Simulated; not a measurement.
# C₂H₃AlO₂: single points with varied inputs

Aim: run C₂H₃AlO₂ under a spread of inputs, and see what each costs and gives.

The runs use an electronic-structure code, Gaussian basis; the settings change from run to run.

## Step 1: The molecule

The structure was relaxed beforehand with PBE0-D4 in a triple-zeta def2 set.

SMILES `O=[C]1[CH2][Al]1[OH]`, 8 atoms, charge 0, spin multiplicity 1.

Atoms are counted from 1 here; the program's logs count them from 0.

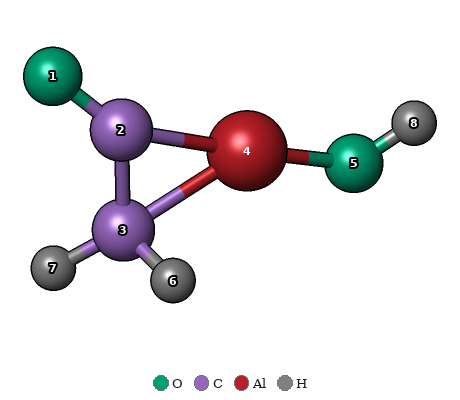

The geometry (oxygen teal, carbon purple, aluminium red, hydrogen grey); atoms are numbered from 1 in the order of the file.

## Step 2: wB97/cc-pVDZ

This run has atoms shaken by 0.03 Å, high accuracy.

Input file in.yaml:

```yaml
crystal:
  periodic: [false, false, false]
  atoms:
    - {symbol: O, position_ang: [1.286445, -1.435518, 1.558748]}
    - {symbol: C, position_ang: [0.610724, -0.595630, 0.992138]}
    - {symbol: C, position_ang: [1.009347, 0.433455, 0.107050]}
    - {symbol: Al, position_ang: [-0.766197, -0.204201, -0.320157]}
    - {symbol: O, position_ang: [-1.935200, 0.083339, -1.413147]}
    - {symbol: H, position_ang: [0.483920, 1.335294, 0.511224]}
    - {symbol: H, position_ang: [2.142674, 0.606220, -0.115602]}
    - {symbol: H, position_ang: [-2.810917, -0.229746, -1.444763]}
basis:
  gaussian: {orbitals: cc-pVDZ}
hamiltonian: {xc: {name: wB97}}
accuracy: high
```

Command:

```sh
$ dft run in.yaml --threads 2 --pin off --events-out ev --progress --plain --max-ram 4352MiB
```

Standard output:

```text
Functional definition: wB97
  name "wB97"
  cite "Chai & Head-Gordon, J. Chem. Phys. 128, 084106 (2008) doi:10.1063/1.2834918"
  cite "Becke, J. Chem. Phys. 107, 8554 (1997) doi:10.1063/1.475007"
  parameter omega = 0.4/bohr
  parameter cx1 = 1.13116
  parameter cx2 = -2.74915
  parameter cx3 = 12.0900
  parameter cx4 = -5.71642
  parameter css1 = -2.55352
  parameter css2 = 11.8926
  parameter css3 = -26.9452
  parameter css4 = 17.0927
  parameter cos1 = 3.99051
  parameter cos2 = -17.0066
  parameter cos3 = 1.07292
  parameter cos4 = 8.88211
  # The coefficients of nought are those of the uniform gas.
  exchange = spin_sum(e_x_unif_sr(omega)*poly(b97_u_x, 1, cx1, cx2, cx3, cx4)) + exact_x_lr(omega)
  correlation = spin_sum(e_c_pw_same_spin*poly(b97_u_same, 1, css1, css2, css3, css4))
      + integral(e_c_pw_opposite_spin*poly(b97_u_opposite, 1, cos1, cos2, cos3, cos4))
1999 factors; integrals over basis functions are off by at most 3.7e-9 eV
535 factors; integrals over basis functions are off by at most 1.8e-9 eV
mean field evaluation 1: about -12803.8933 eV, gradient 6.1e1 eV
mean field evaluation 2: about -12801.7015 eV, gradient 7.4e1 eV
mean field evaluation 4: about -12811.2878 eV, gradient 3.7e0 eV
mean field evaluation 8: about -12811.3297 eV, gradient 1.5e-1 eV
mean field evaluation 16: about -12811.3301 eV, gradient 4.7e-4 eV
mean field -12811.33012235 eV, -470.8076981648 hartree, gradient 4.1e-8 eV, S^2 0.000000; 0 other end points of the search recorded, 0 dependent functions left out
reference -12811.33012132 eV, -470.8076981272 hartree; 22, 22 occupied and 67, 67 virtual orbitals, 1999 factors
Total energy: -12811.33012132 eV, -470.8076981272 hartree
```

It took 14 s on 2 threads of Arm Neoverse V1, shared host; peak memory 0.46 GiB.

## Step 3: PBEsol/cc-pVDZ

Options: atoms shaken by 0.03 Å, high accuracy.

Input file in.yaml:

```yaml
crystal:
  periodic: [false, false, false]
  atoms:
    - {symbol: O, position_ang: [1.298401, -1.482675, 1.634787]}
    - {symbol: C, position_ang: [0.637556, -0.660050, 1.017602]}
    - {symbol: C, position_ang: [1.007904, 0.421624, 0.120696]}
    - {symbol: Al, position_ang: [-0.740174, -0.232788, -0.334281]}
    - {symbol: O, position_ang: [-1.967526, 0.051889, -1.443982]}
    - {symbol: H, position_ang: [0.523920, 1.340929, 0.534421]}
    - {symbol: H, position_ang: [2.095066, 0.692841, -0.050745]}
    - {symbol: H, position_ang: [-2.845895, -0.224638, -1.442312]}
basis:
  gaussian: {orbitals: cc-pVDZ}
hamiltonian: {xc: {name: PBEsol}}
accuracy: high
output: {forces: true}
```

Same command.

Standard output, cut to the lines that bear on the results:

```text
Functional definition: PBEsol
  name "PBEsol"
  cite "Perdew et al., Phys. Rev. Lett. 100, 136406 (2008) doi:10.1103/PhysRevLett.100.136406"
  cite "Perdew, Burke & Ernzerhof, Phys. Rev. Lett. 77, 3865 (1996) doi:10.1103/PhysRevLett.77.3865"
  parent pbesol
[...]
2000 factors; integrals over basis functions are off by at most 3.4e-9 eV
[...]
mean field -12766.96650323 eV, -469.1773652330 hartree, gradient 1.7e-8 eV, S^2 0.000000; 0 other end points of the search recorded, 0 dependent functions left out
[...]
reference -12766.96650698 eV, -469.1773653708 hartree; 22, 22 occupied and 67, 67 virtual orbitals, 2000 factors
Total energy: -12766.96650698 eV, -469.1773653708 hartree
Atom 0 at     1.298401    -1.482675     1.634787 Å, force    -0.553987     0.784855    -0.617744 eV/Å
Atom 1 at     0.637556    -0.660050     1.017602 Å, force     0.530177    -1.716478     1.443916 eV/Å
Atom 2 at     1.007904     0.421624     0.120696 Å, force     2.062199     1.220195    -0.438810 eV/Å
Atom 3 at    -0.740174    -0.232788    -0.334281 Å, force    -0.364728    -0.556042     0.609427 eV/Å
Atom 4 at    -1.967526     0.051889    -1.443982 Å, force     2.086881     1.250433    -1.026740 eV/Å
Atom 5 at     0.523920     1.340929     0.534421 Å, force    -0.412154     0.237646     0.021660 eV/Å
Atom 6 at     2.095066     0.692841    -0.050745 Å, force    -0.417333    -0.273908    -0.043182 eV/Å
Atom 7 at    -2.845895    -0.224638    -1.442312 Å, force    -2.931055    -0.946700     0.051472 eV/Å
Dipole moment:    -0.429885     0.303470    -0.308599 e Å
```

Wall time 4.8 s (2 threads of Arm Neoverse V1, shared host).

Largest force 3.081 eV/Å, dipole 2.93 D.

## Step 4: B97/def2-SVP

Set apart from the defaults: charge +1, multiplicity 2, restricted open-shell orbitals, atoms shaken by 0.08 Å, density fitting with cc-pVTZ-jkfit.

Input file in.yaml:

```yaml
crystal:
  periodic: [false, false, false]
  atoms:
    - {symbol: O, position_ang: [1.253540, -1.597122, 1.722061]}
    - {symbol: C, position_ang: [0.654652, -0.655262, 0.946490]}
    - {symbol: C, position_ang: [1.178815, 0.502941, 0.138505]}
    - {symbol: Al, position_ang: [-0.855084, -0.157091, -0.272797]}
    - {symbol: O, position_ang: [-1.911983, 0.050904, -1.452952]}
    - {symbol: H, position_ang: [0.580858, 1.443408, 0.571326]}
    - {symbol: H, position_ang: [2.060956, 0.602904, -0.019506]}
    - {symbol: H, position_ang: [-2.723152, -0.331503, -1.405107]}
basis:
  gaussian: {orbitals: def2-SVP, fitting: {mean_field: cc-pVTZ-jkfit}}
total_charge: 1
magnetization: {spin_polarized: false, initial_magnetization: 1}
hamiltonian: {xc: {name: B97}}
output: {forces: true}
```

Launched as before.

Standard output, cut to the lines that bear on the results:

```text
Functional definition: B97
  name "B97"
  cite "Becke, J. Chem. Phys. 107, 8554 (1997) doi:10.1063/1.475007"
[...]
      + integral(e_c_pw_opposite_spin*poly(b97_u_opposite, cos0, cos1, cos2))
527 factors; integrals over basis functions are off by at most 1.5e-1 eV
[...]
mean field -12792.69614498 eV, -470.1229121270 hartree, gradient 3.3e-5 eV, S^2 0.750000; 3 other end points of the search recorded, 0 dependent functions left out
[...]
reference -12792.69616712 eV, -470.1229129406 hartree; 22, 21 occupied and 67, 68 virtual orbitals, 527 factors
Total energy: -12792.69616712 eV, -470.1229129406 hartree
Atom 0 at     1.253540    -1.597122     1.722061 Å, force    -3.767823     4.862490    -5.024532 eV/Å
Atom 1 at     0.654652    -0.655262     0.946490 Å, force     4.774362    -2.812718     4.400920 eV/Å
Atom 2 at     1.178815     0.502941     0.138505 Å, force   -15.333481    -2.275384     4.432373 eV/Å
Atom 3 at    -0.855084    -0.157091    -0.272797 Å, force     3.989395     0.159743     1.338412 eV/Å
Atom 4 at    -1.911983     0.050904    -1.452952 Å, force     1.949375     1.769033    -1.260122 eV/Å
Atom 5 at     0.580858     1.443408     0.571326 Å, force     0.957685    -1.429242    -1.011852 eV/Å
Atom 6 at     2.060956     0.602904    -0.019506 Å, force    11.970875     1.418482    -2.431984 eV/Å
Atom 7 at    -2.723152    -0.331503    -1.405107 Å, force    -4.540389    -1.692404    -0.443216 eV/Å
Dipole moment:    -0.607425     0.258235    -0.025392 e Å
```

Run time: 9 s. Hardware: 2 threads of Arm Neoverse V1, shared host.

Largest force 16.123 eV/Å.

## Step 5: PBE0/aug-cc-pVTZ

Options: a grid of angular degree 23, D4 dispersion.

Input file in.yaml:

```yaml
crystal:
  periodic: [false, false, false]
  atoms:
    - {symbol: O, position_ang: [1.292745, -1.483863, 1.597236]}
    - {symbol: C, position_ang: [0.647011, -0.665784, 1.024665]}
    - {symbol: C, position_ang: [1.043503, 0.457807, 0.133400]}
    - {symbol: Al, position_ang: [-0.738213, -0.228335, -0.314761]}
    - {symbol: O, position_ang: [-1.926843, 0.072678, -1.470447]}
    - {symbol: H, position_ang: [0.513853, 1.358034, 0.510123]}
    - {symbol: H, position_ang: [2.091537, 0.667733, -0.087514]}
    - {symbol: H, position_ang: [-2.831494, -0.235370, -1.448602]}
basis:
  gaussian: {orbitals: aug-cc-pVTZ, final_grid: {core_spheres: 8, valence_spheres: 7, degree: 23}}
hamiltonian: {xc: {name: PBE0}, dispersion: d4}
output: {forces: true}
```

Launched as before.

Standard output, cut to the lines that bear on the results:

```text
Functional definition: PBE0
  name "PBE0"
  cite "Adamo & Barone, J. Chem. Phys. 110, 6158 (1999) doi:10.1063/1.478522"
  cite "Perdew, Burke & Ernzerhof, Phys. Rev. Lett. 77, 3865 (1996) doi:10.1103/PhysRevLett.77.3865"
  parent pbe
[...]
1379 factors; their error is unknown
[...]
mean field -12805.97294748 eV, -470.6108256196 hartree, gradient 6.4e-5 eV, S^2 0.000000; 0 other end points of the search recorded, 0 dependent functions left out
[...]
reference -12805.97299743 eV, -470.6108274554 hartree; 22, 22 occupied and 281, 281 virtual orbitals, 1379 factors
Total energy: -12806.09192301 eV, -470.6151978897 hartree
Atom 0 at     1.292745    -1.483863     1.597236 Å, force     0.033432    -0.074479     0.044255 eV/Å
Atom 1 at     0.647011    -0.665784     1.024665 Å, force     0.011178     0.095444    -0.034737 eV/Å
Atom 2 at     1.043503     0.457807     0.133400 Å, force     0.051522     0.037867     0.038928 eV/Å
Atom 3 at    -0.738213    -0.228335    -0.314761 Å, force     0.055848    -0.068737     0.106384 eV/Å
Atom 4 at    -1.926843     0.072678    -1.470447 Å, force    -0.197030     0.018330    -0.138893 eV/Å
Atom 5 at     0.513853     1.358034     0.510123 Å, force     0.012138    -0.026895    -0.007062 eV/Å
Atom 6 at     2.091537     0.667733    -0.087514 Å, force    -0.014422    -0.003882    -0.000650 eV/Å
Atom 7 at    -2.831494    -0.235370    -1.448602 Å, force     0.047336     0.022353    -0.008225 eV/Å
Dipole moment:    -0.526894     0.292894    -0.327751 e Å
```

Wall time 9.5 s (2 threads of Arm Neoverse V1, shared host); peak memory 0.98 GiB.

Largest force 0.242 eV/Å, dipole 3.30 D.

## Step 6: wB97/def2-TZVPD

Set apart from the defaults: multiplicity 3.

in.yaml: that of step 5 with these lines changed.

```diff
@@ -12,4 +12,5 @@
 basis:
-  gaussian: {orbitals: aug-cc-pVTZ, final_grid: {core_spheres: 8, valence_spheres: 7, degree: 23}}
-hamiltonian: {xc: {name: PBE0}, dispersion: d4}
+  gaussian: {orbitals: def2-TZVPD}
+magnetization: {spin_polarized: true, initial_magnetization: 2}
+hamiltonian: {xc: {name: wB97}}
 output: {forces: true}
```

Same command.

Standard output, cut to the lines that bear on the results:

```text
Functional definition: wB97
  name "wB97"
  cite "Chai & Head-Gordon, J. Chem. Phys. 128, 084106 (2008) doi:10.1063/1.2834918"
  cite "Becke, J. Chem. Phys. 107, 8554 (1997) doi:10.1063/1.475007"
[...]
  # The coefficients of nought are those of the uniform gas.
[...]
      + integral(e_c_pw_opposite_spin*poly(b97_u_opposite, 1, cos1, cos2, cos3, cos4))
1133 factors; their error is unknown
482 factors; integrals over basis functions are off by at most 3.9e-5 eV
[...]
mean field -12812.12857909 eV, -470.8370409087 hartree, gradient 1.7e-6 eV, S^2 2.008759; 2 other end points of the search recorded, 0 dependent functions left out
[...]
reference -12812.12857320 eV, -470.8370406923 hartree; 23, 21 occupied and 201, 203 virtual orbitals, 1133 factors
Total energy: -12812.12857320 eV, -470.8370406923 hartree
Atom 0 at     1.292745    -1.483863     1.597236 Å, force    -0.282918    -0.877394    -0.101248 eV/Å
Atom 1 at     0.647011    -0.665784     1.024665 Å, force     2.386487     1.548379     2.100047 eV/Å
Atom 2 at     1.043503     0.457807     0.133400 Å, force    -1.122994     0.157272     0.119553 eV/Å
Atom 3 at    -0.738213    -0.228335    -0.314761 Å, force    -0.682873    -1.287853    -1.914665 eV/Å
Atom 4 at    -1.926843     0.072678    -1.470447 Å, force    -0.200240     0.924826    -0.190897 eV/Å
Atom 5 at     0.513853     1.358034     0.510123 Å, force     0.213615     0.038008     0.316408 eV/Å
Atom 6 at     2.091537     0.667733    -0.087514 Å, force    -0.273302    -0.420506    -0.342866 eV/Å
Atom 7 at    -2.831494    -0.235370    -1.448602 Å, force    -0.037776    -0.082731     0.013668 eV/Å
Dipole moment:    -0.191451     0.475780     0.050411 e Å
```

It took 82 s on 2 threads of Arm Neoverse V1, shared host; peak memory 0.9 GiB.

Largest force 3.536 eV/Å, dipole 2.48 D, ⟨S²⟩ 2.009.

[end of part 1 of 2]
